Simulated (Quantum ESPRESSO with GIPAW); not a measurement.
# ¹⁹F powder pattern of BaZrF₆ at rest

BaZrF₆ (space group Cmme, No. 67). The magnetic shielding tensors come from a GIPAW calculation (PBEsol, Quantum ESPRESSO), after the atoms had been relaxed in the given cell. Shifts (zero: CFCl₃) follow from the shieldings by a line fitted to 14 measured values of other solids, which scatter about it by 7.1 ppm. The plot shows what one of the F sites, F(1), would give in a powder that doesn't spin, from the shielding tensor alone; couplings to other nuclei are left out, and 6.9 ppm of broadening is added. The tensor is scaled by the slope of the line, as the shift is.

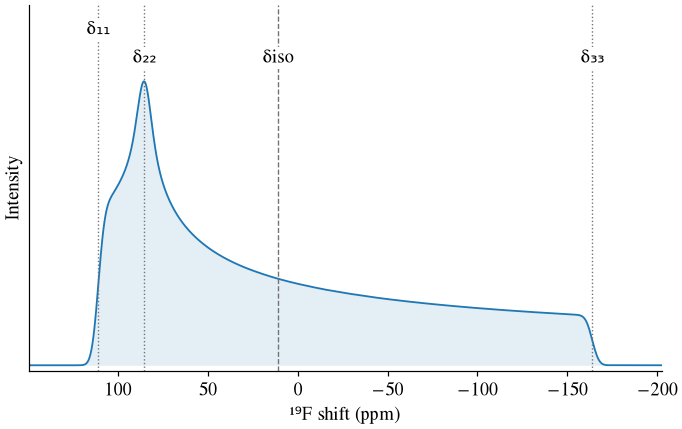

F(1) has one Zr and two Ba at 2.03 to 2.95 Å. The pattern begins at δ₁₁ = 110.8 ppm, peaks at δ₂₂ = 85.1 ppm and ends at δ₃₃ = −163.8 ppm: the shifts with the field along each of the tensor's own axes. The span is 274.6 ppm. Fast spinning at the magic angle would gather all this into one line at the mean, 10.7 ppm. The most shielded direction (δ₃₃) points along the short bond to Zr.

Wall times in the study that this comes from, which may hold more runs than are used here (PBEsol, BaZrF6, 16 atoms, k-mesh 2×2×3, cutoff 55 Ry), all on 4 MPI ranks of AMD EPYC 9R45 (Zen 5), shared host:

| program | run | wall time |
| --- | --- | --- |
| Quantum ESPRESSO | SCF | 42 s |
| Quantum ESPRESSO's gipaw.x | NMR shieldings | 4.6 min |

Each time is that of one step. Some steps read the files of earlier runs, which need not all be listed here.

[This study's Quantum ESPRESSO runs used a patched development version (8.0dev).]
